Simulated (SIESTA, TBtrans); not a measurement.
# Transport through point contact of two Al(111) tips, apexes (Al and Al) 2.71 Å apart as built, 3 x 3 cell, first of a series, part 3 of 4

The experiment to be met: the first peak of the conductance histogram of aluminium at 4.2 K lies at about 0.8 G0 and is taken as a one-atom contact (Quantum properties of atomic-sized conductors (review, 2002), arXiv cond-mat/0208239). Aim: the trend of the conductance over a series that starts from point contact of two Al(111) tips, apexes (Al and Al) 2.71 Å apart as built, 3 x 3 cell. The current runs along the third cell vector; the first and last atoms are layers of the leads.

SIESTA 5.4.2 and TBtrans 5.4.2; PBE, numerical atomic orbitals (DZP), PseudoDojo norm-conserving files converted to PSML; Green functions with half-infinite leads (the session's first sound run).

So far, conductance (G₀): step 4 (T(E) at 0 V, case apex distance 2.71 Å) 1.09; step 6 (another cell, case apex distance 2.86 Å) 1.07; step 8 (another cell, case apex distance 3.26 Å) 1.05.

## Step 9: Self-consistent junction, 0 V, case apex distance 3.76 Å

This step: PBE, numerical atomic orbitals (DZP), PseudoDojo norm-conserving files converted to PSML; periodic run of the junction (SIESTA 5.4.2).

Changed here: apex distance 3.76 Å.

File DEV.fdf:

```
SystemLabel DEV
NumberOfAtoms 71
NumberOfSpecies 1
%block ChemicalSpeciesLabel
  1 13 Al
%endblock ChemicalSpeciesLabel
LatticeConstant 1.0 Ang
%block LatticeVectors
  8.570134 0.000000 0.000000
  4.285067 7.421954 0.000000
  0.000000 0.000000 26.851701
%endblock LatticeVectors
AtomicCoordinatesFormat Ang
%block AtomicCoordinatesAndAtomicSpecies
  0.000000 0.000000 1.166248 1
  1.428356 2.473985 1.166248 1
  2.856711 4.947969 1.166248 1
  2.856711 0.000000 1.166248 1
  4.285067 2.473985 1.166248 1
  5.713423 4.947969 1.166248 1
  5.713423 0.000000 1.166248 1
  7.141778 2.473985 1.166248 1
  8.570134 4.947969 1.166248 1
  1.428356 0.824662 3.498743 1
  2.856711 3.298646 3.498743 1
  4.285067 5.772631 3.498743 1
  4.285067 0.824662 3.498743 1
  5.713423 3.298646 3.498743 1
  7.141778 5.772631 3.498743 1
  7.141778 0.824662 3.498743 1
  8.570134 3.298646 3.498743 1
  9.998490 5.772631 3.498743 1
  2.856711 1.649323 5.831238 1
  4.285067 4.123308 5.831238 1
  5.713423 6.597292 5.831238 1
  5.713423 1.649323 5.831238 1
  7.141778 4.123308 5.831238 1
  8.570134 6.597292 5.831238 1
  8.570134 1.649323 5.831238 1
  9.998490 4.123308 5.831238 1
  11.426846 6.597292 5.831238 1
  5.713423 4.947969 8.163733 1
  4.285067 2.473985 8.163733 1
  7.141778 2.473985 8.163733 1
  5.713423 3.298646 10.379603 1
  5.713423 3.298646 14.139603 1
  5.713423 4.947969 16.355473 1
  4.285067 2.473985 16.355473 1
  7.141778 2.473985 16.355473 1
  2.856711 1.649323 18.687969 1
  4.285067 4.123308 18.687969 1
  5.713423 6.597292 18.687969 1
  5.713423 1.649323 18.687969 1
  7.141778 4.123308 18.687969 1
  8.570134 6.597292 18.687969 1
  8.570134 1.649323 18.687969 1
  9.998490 4.123308 18.687969 1
  11.426846 6.597292 18.687969 1
  0.000000 0.000000 21.020464 1
  1.428356 2.473985 21.020464 1
  2.856711 4.947969 21.020464 1
  2.856711 0.000000 21.020464 1
  4.285067 2.473985 21.020464 1
  5.713423 4.947969 21.020464 1
  5.713423 0.000000 21.020464 1
  7.141778 2.473985 21.020464 1
  8.570134 4.947969 21.020464 1
  1.428356 0.824662 23.352959 1
  2.856711 3.298646 23.352959 1
  4.285067 5.772631 23.352959 1
  4.285067 0.824662 23.352959 1
  5.713423 3.298646 23.352959 1
  7.141778 5.772631 23.352959 1
  7.141778 0.824662 23.352959 1
  8.570134 3.298646 23.352959 1
  9.998490 5.772631 23.352959 1
  2.856711 1.649323 25.685454 1
  4.285067 4.123308 25.685454 1
  5.713423 6.597292 25.685454 1
  5.713423 1.649323 25.685454 1
  7.141778 4.123308 25.685454 1
  8.570134 6.597292 25.685454 1
  8.570134 1.649323 25.685454 1
  9.998490 4.123308 25.685454 1
  11.426846 6.597292 25.685454 1
%endblock AtomicCoordinatesAndAtomicSpecies
XC.Functional GGA
XC.Authors PBE
PAO.BasisSize DZP
PAO.EnergyShift 0.01 Ry
PAO.SplitNorm 0.15
Mesh.Cutoff 250 Ry
ElectronicTemperature 300 K
Spin non-polarized
MaxSCFIterations 200
SCF.MustConverge true
SCF.DM.Tolerance 0.0001
SCF.H.Tolerance 0.001 eV
SCF.Mixer.Method Pulay
SCF.Mixer.Weight 0.05
SCF.Mixer.History 10
WriteMullikenPop 1
%block kgrid.MonkhorstPack
  4 0 0 0.0
  0 4 0 0.0
  0 0 2 0.0
%endblock kgrid.MonkhorstPack
%block TS.Elecs
  Left
  Right
%endblock TS.Elecs
%block TS.Elec.Left
  HS ELEC.TSHS
  chemical-potential Left
  semi-inf-direction -A3
  electrode-position 1
  bulk false
  Eta 0.0001 eV
  Out-of-core true
  tbt.Out-of-core false
%endblock TS.Elec.Left
%block TS.Elec.Right
  HS ELEC.TSHS
  chemical-potential Right
  semi-inf-direction +A3
  electrode-position end -1
  bulk false
  Eta 0.0001 eV
  Out-of-core true
  tbt.Out-of-core false
%endblock TS.Elec.Right
%block TS.ChemPots
  Left
  Right
%endblock TS.ChemPots
%block TS.ChemPot.Left
  mu V/2
  contour.eq
    begin
      C-Left
      T-Left
    end
%endblock TS.ChemPot.Left
%block TS.Contour.C-Left
  part circle
  from -30.0 eV + V/2 to -10 kT + V/2
  points 25
  method g-legendre
%endblock TS.Contour.C-Left
%block TS.Contour.T-Left
  part tail
  from prev to inf
  points 10
  method g-fermi
%endblock TS.Contour.T-Left
%block TS.ChemPot.Right
  mu -V/2
  contour.eq
    begin
      C-Right
      T-Right
    end
%endblock TS.ChemPot.Right
%block TS.Contour.C-Right
  part circle
  from -30.0 eV - V/2 to -10 kT - V/2
  points 25
  method g-legendre
%endblock TS.Contour.C-Right
%block TS.Contour.T-Right
  part tail
  from prev to inf
  points 10
  method g-fermi
%endblock TS.Contour.T-Right
TS.Elecs.Neglect.Principal true
TS.Contours.Eq.Pole 2.5 eV
%block TS.Contours.nEq
  neq
%endblock TS.Contours.nEq
%block TS.Contour.nEq.neq
  part line
  from -|V|/2 - 5 kT to |V|/2 + 5 kT
  delta 0.02 eV
  method mid-rule
%endblock TS.Contour.nEq.neq
SaveElectrostaticPotential true
DM.UseSaveDM true
SolutionMethod diagon
TS.HS.Save true
```

The run is started by

```sh
OMP_NUM_THREADS=1 mpirun -n 4 siesta DEV.fdf > s3.scf0.out
```

What it wrote:

```text
[...]
initatomlists: Number of atoms, orbitals, and projectors:     71   923  1278
siesta: k-grid: Number of k-points = 23
Attempting to read DM from file... Failed...
InitMesh: MESH = 72 x 72 x 256 = 1327104
[...]
iscf     Eharris(eV)        E_KS(eV)     FreeEng(eV)     dDmax    Ef(eV) dHmax(eV)
[...]
scf:   14    -4460.200035    -4460.200021    -4460.266515  0.000058 -4.408231  0.002679
   scf:   15    -4460.200071    -4460.200047    -4460.266538  0.000247 -4.408460  0.001486
   scf:   16    -4460.200056    -4460.200052    -4460.266543  0.000038 -4.408447  0.001310
   scf:   17    -4460.200060    -4460.200056    -4460.266546  0.000039 -4.408400  0.000903
[...]
SCF Convergence by DM+H criterion
max |DM_out - DM_in|         :     0.0000391136
max |H_out - H_in|      (eV) :     0.0009027400
SCF cycle converged after 17 iterations
siesta:         Total =   -4460.200056
siesta:         Fermi =      -4.408400
dhscf: Vacuum level (max, mean) =   -0.402239   -0.439849 eV
Job completed
```

Elapsed: 8.9 min, on 4 MPI ranks of Arm Neoverse V1, shared host; peak memory 2.1 GiB.

## Step 10: Transmission at zero bias, case apex distance 3.76 Å

This step: PBE, numerical atomic orbitals (DZP), PseudoDojo norm-conserving files converted to PSML; Hamiltonian of the periodic cell between leads' self-energies (TBtrans 5.4.2).

File TBT.fdf:

```
TS.Voltage 0 eV
TBT.HS DEV.TSHS
%block TBT.k
  4 0 0 0.0
  0 4 0 0.0
  0 0 1 0.0
%endblock TBT.k
%block TBT.Contour.line
  from -1.02 eV to 1.02 eV
  delta 0.04 eV
  method mid-rule
%endblock TBT.Contour.line
TBT.T.Bulk true
TBT.DOS.Gf true
TBT.T.Eig 3
TBT.Elecs.Eta 0.0001 eV
%include DEV.fdf
```

The run is started by

```sh
OMP_NUM_THREADS=1 mpirun -n 4 tbtrans TBT.fdf > s3.tbt0.out
```

What it wrote:

```text
[set-up: chosen lines alone; mixer, timer, moment and ruler lines and repeats of a warning are left out throughout]
                           *  WELCOME TO TBtrans  *
reinit: Reading from file TBT.fdf
reinit: System Label: DEV
tbt: Number of transport k-points = 10
tbt: Electronic temperature (reference)             =  300.0000 K
tbt: No applied bias
tbt:           >> Electrodes <<
tbt: >> Left
tbt:   Chemical shift                               =    0.000000 eV
tbt:   Electronic temperature                       =  300.000000 K
[...]
Overlap          :  S(245,17574)|@R=2 =   0.00
 Right principal cell is extending out with 3456 elements:
    Atom 2 connects with atom 19
    Orbital 24 connects with orbital 245
    Hamiltonian value: |H(24,26570)|@R=-2 =  0.108E-06 eV
    Overlap          :  S(24,26570)|@R=-2 =   0.00
Region (17): [A]-device
  [ 28 -- 44 ]
  [ 1 -- 27 ]
  [ 28 -- 32 ]
  [ 45 -- 71 ]
  [ 32 -- 44 ]
Region (2): [TRI] device region
tbt: [memory] sum of electrode and sparse: 68.273 MB
tbt: Estimated file size of DEV.TBT.nc: 1.818 MB
[...]
Currents (ensure entire Fermi function window):
Left -> Right, V [V] / I [A]:  0.00000     V /  0.00000     A
Left -> Right, V [V] / P [W]:  0.00000     V /  0.00000     W
```

Run time: 10 min. Hardware: 4 MPI ranks; peak memory 0.59 GiB.

One spin. Table of transmission by energy, zero at the Fermi level:

| energy (eV) | transmission |
| --- | --- |
| -1.000 | 0.853 |
| -0.840 | 0.876 |
| -0.680 | 0.893 |
| -0.560 | 0.903 |
| -0.520 | 0.902 |
| -0.400 | 0.875 |
| -0.240 | 0.845 |
| -0.080 | 0.865 |
| 0.000 | 0.849 |
| 0.080 | 0.825 |
| 0.240 | 0.808 |
| 0.320 | 0.821 |
| 0.400 | 0.790 |
| 0.520 | 0.774 |
| 0.680 | 0.750 |
| 0.840 | 0.739 |
| 1.000 | 0.738 |

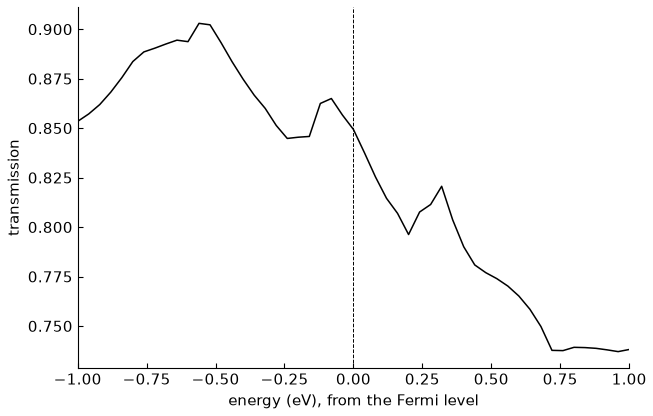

Transmission, plotted against energy.

The conductance is 0.847 G0, 22 % under that of the case apex distance 2.71 Å. The largest eigenchannels at the Fermi level pass 0.83 and 0.0086 (means over the transverse mesh).

## Step 11: Self-consistent junction, 0 V, case apex distance 4.36 Å

This step: PBE, numerical atomic orbitals (DZP), PseudoDojo norm-conserving files converted to PSML; periodic run of the junction (SIESTA 5.4.2).

Changed here: apex distance 4.36 Å.

DEV.fdf: that of step 9 with these lines changed.

```diff
@@ -10,3 +10,3 @@
   4.285067 7.421954 0.000000
-  0.000000 0.000000 26.851701
+  0.000000 0.000000 27.451701
 %endblock LatticeVectors
@@ -45,42 +45,42 @@
   5.713423 3.298646 10.379603 1
-  5.713423 3.298646 14.139603 1
-  5.713423 4.947969 16.355473 1
-  4.285067 2.473985 16.355473 1
-  7.141778 2.473985 16.355473 1
-  2.856711 1.649323 18.687969 1
-  4.285067 4.123308 18.687969 1
-  5.713423 6.597292 18.687969 1
-  5.713423 1.649323 18.687969 1
-  7.141778 4.123308 18.687969 1
-  8.570134 6.597292 18.687969 1
-  8.570134 1.649323 18.687969 1
-  9.998490 4.123308 18.687969 1
-  11.426846 6.597292 18.687969 1
-  0.000000 0.000000 21.020464 1
-  1.428356 2.473985 21.020464 1
-  2.856711 4.947969 21.020464 1
-  2.856711 0.000000 21.020464 1
-  4.285067 2.473985 21.020464 1
-  5.713423 4.947969 21.020464 1
-  5.713423 0.000000 21.020464 1
-  7.141778 2.473985 21.020464 1
-  8.570134 4.947969 21.020464 1
-  1.428356 0.824662 23.352959 1
-  2.856711 3.298646 23.352959 1
-  4.285067 5.772631 23.352959 1
-  4.285067 0.824662 23.352959 1
-  5.713423 3.298646 23.352959 1
-  7.141778 5.772631 23.352959 1
-  7.141778 0.824662 23.352959 1
-  8.570134 3.298646 23.352959 1
-  9.998490 5.772631 23.352959 1
-  2.856711 1.649323 25.685454 1
-  4.285067 4.123308 25.685454 1
-  5.713423 6.597292 25.685454 1
-  5.713423 1.649323 25.685454 1
-  7.141778 4.123308 25.685454 1
-  8.570134 6.597292 25.685454 1
-  8.570134 1.649323 25.685454 1
-  9.998490 4.123308 25.685454 1
-  11.426846 6.597292 25.685454 1
+  5.713423 3.298646 14.739603 1
+  5.713423 4.947969 16.955473 1
+  4.285067 2.473985 16.955473 1
+  7.141778 2.473985 16.955473 1
+  2.856711 1.649323 19.287969 1
+  4.285067 4.123308 19.287969 1
+  5.713423 6.597292 19.287969 1
+  5.713423 1.649323 19.287969 1
+  7.141778 4.123308 19.287969 1
+  8.570134 6.597292 19.287969 1
+  8.570134 1.649323 19.287969 1
+  9.998490 4.123308 19.287969 1
+  11.426846 6.597292 19.287969 1
+  0.000000 0.000000 21.620464 1
+  1.428356 2.473985 21.620464 1
+  2.856711 4.947969 21.620464 1
+  2.856711 0.000000 21.620464 1
+  4.285067 2.473985 21.620464 1
+  5.713423 4.947969 21.620464 1
+  5.713423 0.000000 21.620464 1
+  7.141778 2.473985 21.620464 1
+  8.570134 4.947969 21.620464 1
+  1.428356 0.824662 23.952959 1
+  2.856711 3.298646 23.952959 1
+  4.285067 5.772631 23.952959 1
+  4.285067 0.824662 23.952959 1
+  5.713423 3.298646 23.952959 1
+  7.141778 5.772631 23.952959 1
+  7.141778 0.824662 23.952959 1
+  8.570134 3.298646 23.952959 1
+  9.998490 5.772631 23.952959 1
+  2.856711 1.649323 26.285454 1
+  4.285067 4.123308 26.285454 1
+  5.713423 6.597292 26.285454 1
+  5.713423 1.649323 26.285454 1
+  7.141778 4.123308 26.285454 1
+  8.570134 6.597292 26.285454 1
+  8.570134 1.649323 26.285454 1
+  9.998490 4.123308 26.285454 1
+  11.426846 6.597292 26.285454 1
 %endblock AtomicCoordinatesAndAtomicSpecies
```

The run is started by

```sh
OMP_NUM_THREADS=1 mpirun -n 4 siesta DEV.fdf > s4.scf0.out
```

What it wrote:

```text
[...]
initatomlists: Number of atoms, orbitals, and projectors:     71   923  1278
siesta: k-grid: Number of k-points = 23
Attempting to read DM from file... Failed...
InitMesh: MESH = 72 x 72 x 270 = 1399680
[...]
iscf     Eharris(eV)        E_KS(eV)     FreeEng(eV)     dDmax    Ef(eV) dHmax(eV)
[...]
scf:   15    -4459.990282    -4459.990261    -4460.061198  0.000202 -4.401437  0.001691
   scf:   16    -4459.990273    -4459.990267    -4460.061203  0.000074 -4.401422  0.001553
   scf:   17    -4459.990281    -4459.990274    -4460.061209  0.000126 -4.401447  0.000879
   scf:   18    -4459.990282    -4459.990278    -4460.061211  0.000065 -4.401415  0.000604
[...]
SCF Convergence by DM+H criterion
max |DM_out - DM_in|         :     0.0000653522
max |H_out - H_in|      (eV) :     0.0006036917
SCF cycle converged after 18 iterations
siesta:         Total =   -4459.990278
siesta:         Fermi =      -4.401415
dhscf: Vacuum level (max, mean) =   -0.381547   -0.413788 eV
Job completed
```

Wall time 9.6 min (4 MPI ranks); peak memory 2.1 GiB.

## Step 12: Transmission at zero bias, case apex distance 4.36 Å

This step: PBE, numerical atomic orbitals (DZP), PseudoDojo norm-conserving files converted to PSML; Hamiltonian of the periodic cell between leads' self-energies (TBtrans 5.4.2).

TBT.fdf is that of step 10.

The run is started by

```sh
OMP_NUM_THREADS=1 mpirun -n 4 tbtrans TBT.fdf > s4.tbt0.out
```

What it wrote:

```text
[set-up: chosen lines alone; mixer, timer, moment and ruler lines and repeats of a warning are left out throughout]
                           *  WELCOME TO TBtrans  *
reinit: Reading from file TBT.fdf
reinit: System Label: DEV
tbt: Number of transport k-points = 10
tbt: Electronic temperature (reference)             =  300.0000 K
tbt: No applied bias
tbt:           >> Electrodes <<
tbt: >> Left
tbt:   Chemical shift                               =    0.000000 eV
tbt:   Electronic temperature                       =  300.000000 K
[...]
Overlap          :  S(245,17574)|@R=2 =   0.00
 Right principal cell is extending out with 3456 elements:
    Atom 2 connects with atom 19
    Orbital 24 connects with orbital 245
    Hamiltonian value: |H(24,26570)|@R=-2 =  0.108E-06 eV
    Overlap          :  S(24,26570)|@R=-2 =   0.00
Region (17): [A]-device
  [ 28 -- 44 ]
  [ 1 -- 27 ]
  [ 28 -- 32 ]
  [ 45 -- 71 ]
  [ 32 -- 44 ]
Region (3): [TRI] device region
tbt: [memory] sum of electrode and sparse: 68.231 MB
tbt: Estimated file size of DEV.TBT.nc: 1.818 MB
[...]
Currents (ensure entire Fermi function window):
Left -> Right, V [V] / I [A]:  0.00000     V /  0.00000     A
Left -> Right, V [V] / P [W]:  0.00000     V /  0.00000     W
```

Wall time 10 min (4 MPI ranks); peak memory 0.58 GiB.

One spin. Table of transmission by energy, zero at the Fermi level:

| energy (eV) | transmission |
| --- | --- |
| -1.000 | 0.387 |
| -0.800 | 0.429 |
| -0.600 | 0.457 |
| -0.560 | 0.476 |
| -0.400 | 0.436 |
| -0.200 | 0.414 |
| -0.080 | 0.458 |
| 0.000 | 0.427 |
| 0.200 | 0.385 |
| 0.320 | 0.405 |
| 0.400 | 0.378 |
| 0.600 | 0.361 |
| 0.800 | 0.344 |
| 1.000 | 0.344 |

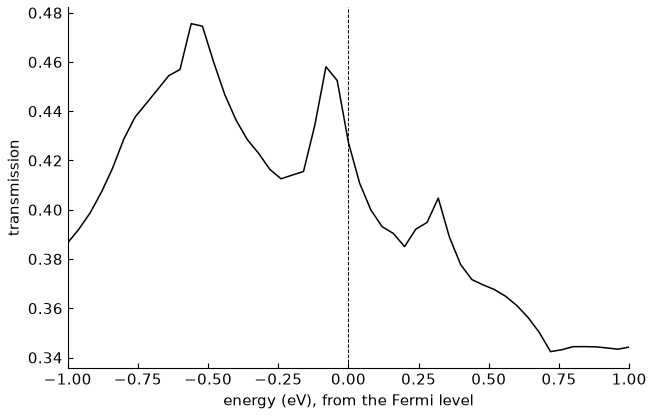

Transmission, plotted against energy.

The conductance is 0.429 G0, 0.39 times that of the case apex distance 2.71 Å. At the Fermi level one eigenchannel carries it, with T = 0.42 (means over the transverse mesh).

## Step 13: Self-consistent junction, 0 V, case apex distance 5.06 Å

This step: PBE, numerical atomic orbitals (DZP), PseudoDojo norm-conserving files converted to PSML; periodic run of the junction (SIESTA 5.4.2).

Changed here: apex distance 5.06 Å.

DEV.fdf: that of step 11 with these lines changed.

```diff
@@ -10,3 +10,3 @@
   4.285067 7.421954 0.000000
-  0.000000 0.000000 27.451701
+  0.000000 0.000000 28.151701
 %endblock LatticeVectors
@@ -45,42 +45,42 @@
   5.713423 3.298646 10.379603 1
-  5.713423 3.298646 14.739603 1
-  5.713423 4.947969 16.955473 1
-  4.285067 2.473985 16.955473 1
-  7.141778 2.473985 16.955473 1
-  2.856711 1.649323 19.287969 1
-  4.285067 4.123308 19.287969 1
-  5.713423 6.597292 19.287969 1
-  5.713423 1.649323 19.287969 1
-  7.141778 4.123308 19.287969 1
-  8.570134 6.597292 19.287969 1
-  8.570134 1.649323 19.287969 1
-  9.998490 4.123308 19.287969 1
-  11.426846 6.597292 19.287969 1
-  0.000000 0.000000 21.620464 1
-  1.428356 2.473985 21.620464 1
-  2.856711 4.947969 21.620464 1
-  2.856711 0.000000 21.620464 1
-  4.285067 2.473985 21.620464 1
-  5.713423 4.947969 21.620464 1
-  5.713423 0.000000 21.620464 1
-  7.141778 2.473985 21.620464 1
-  8.570134 4.947969 21.620464 1
-  1.428356 0.824662 23.952959 1
-  2.856711 3.298646 23.952959 1
-  4.285067 5.772631 23.952959 1
-  4.285067 0.824662 23.952959 1
-  5.713423 3.298646 23.952959 1
-  7.141778 5.772631 23.952959 1
-  7.141778 0.824662 23.952959 1
-  8.570134 3.298646 23.952959 1
-  9.998490 5.772631 23.952959 1
-  2.856711 1.649323 26.285454 1
-  4.285067 4.123308 26.285454 1
-  5.713423 6.597292 26.285454 1
-  5.713423 1.649323 26.285454 1
-  7.141778 4.123308 26.285454 1
-  8.570134 6.597292 26.285454 1
-  8.570134 1.649323 26.285454 1
-  9.998490 4.123308 26.285454 1
-  11.426846 6.597292 26.285454 1
+  5.713423 3.298646 15.439603 1
+  5.713423 4.947969 17.655473 1
+  4.285067 2.473985 17.655473 1
+  7.141778 2.473985 17.655473 1
+  2.856711 1.649323 19.987969 1
+  4.285067 4.123308 19.987969 1
+  5.713423 6.597292 19.987969 1
+  5.713423 1.649323 19.987969 1
+  7.141778 4.123308 19.987969 1
+  8.570134 6.597292 19.987969 1
+  8.570134 1.649323 19.987969 1
+  9.998490 4.123308 19.987969 1
+  11.426846 6.597292 19.987969 1
+  0.000000 0.000000 22.320464 1
+  1.428356 2.473985 22.320464 1
+  2.856711 4.947969 22.320464 1
+  2.856711 0.000000 22.320464 1
+  4.285067 2.473985 22.320464 1
+  5.713423 4.947969 22.320464 1
+  5.713423 0.000000 22.320464 1
+  7.141778 2.473985 22.320464 1
+  8.570134 4.947969 22.320464 1
+  1.428356 0.824662 24.652959 1
+  2.856711 3.298646 24.652959 1
+  4.285067 5.772631 24.652959 1
+  4.285067 0.824662 24.652959 1
+  5.713423 3.298646 24.652959 1
+  7.141778 5.772631 24.652959 1
+  7.141778 0.824662 24.652959 1
+  8.570134 3.298646 24.652959 1
+  9.998490 5.772631 24.652959 1
+  2.856711 1.649323 26.985454 1
+  4.285067 4.123308 26.985454 1
+  5.713423 6.597292 26.985454 1
+  5.713423 1.649323 26.985454 1
+  7.141778 4.123308 26.985454 1
+  8.570134 6.597292 26.985454 1
+  8.570134 1.649323 26.985454 1
+  9.998490 4.123308 26.985454 1
+  11.426846 6.597292 26.985454 1
 %endblock AtomicCoordinatesAndAtomicSpecies
```

The run is started by

```sh
OMP_NUM_THREADS=1 mpirun -n 4 siesta DEV.fdf > s5.scf0.out
```

What it wrote:

```text
[...]
initatomlists: Number of atoms, orbitals, and projectors:     71   923  1278
siesta: k-grid: Number of k-points = 23
Attempting to read DM from file... Failed...
InitMesh: MESH = 72 x 72 x 270 = 1399680
[...]
iscf     Eharris(eV)        E_KS(eV)     FreeEng(eV)     dDmax    Ef(eV) dHmax(eV)
[...]
scf:   15    -4459.879769    -4459.879746    -4459.955427  0.000175 -4.385506  0.001818
   scf:   16    -4459.879772    -4459.879759    -4459.955439  0.000233 -4.385649  0.001281
   scf:   17    -4459.879772    -4459.879766    -4459.955443  0.000102 -4.385569  0.000610
   scf:   18    -4459.879767    -4459.879767    -4459.955443  0.000030 -4.385528  0.000596
[...]
SCF Convergence by DM+H criterion
max |DM_out - DM_in|         :     0.0000298043
max |H_out - H_in|      (eV) :     0.0005963682
SCF cycle converged after 18 iterations
siesta:         Total =   -4459.879767
siesta:         Fermi =      -4.385528
dhscf: Vacuum level (max, mean) =   -0.375494   -0.413319 eV
Job completed
```

Wall time 10 min (4 MPI ranks); peak memory 2.1 GiB.

(Part 3 of 4 ends here.)

[Logs are printed without paths, hosts, clocks, repeated set-up lines and the standing remarks that a program may print on its own settings, such as how far it seeks lower states.]

[Hosts, paths, dates, database ids (printed as entryN), source tags and the programs' standing remarks are cut or masked in the printed files.]

[The hand estimate by Mott's formula is printed only where it lies within 25 % of the full integral.]
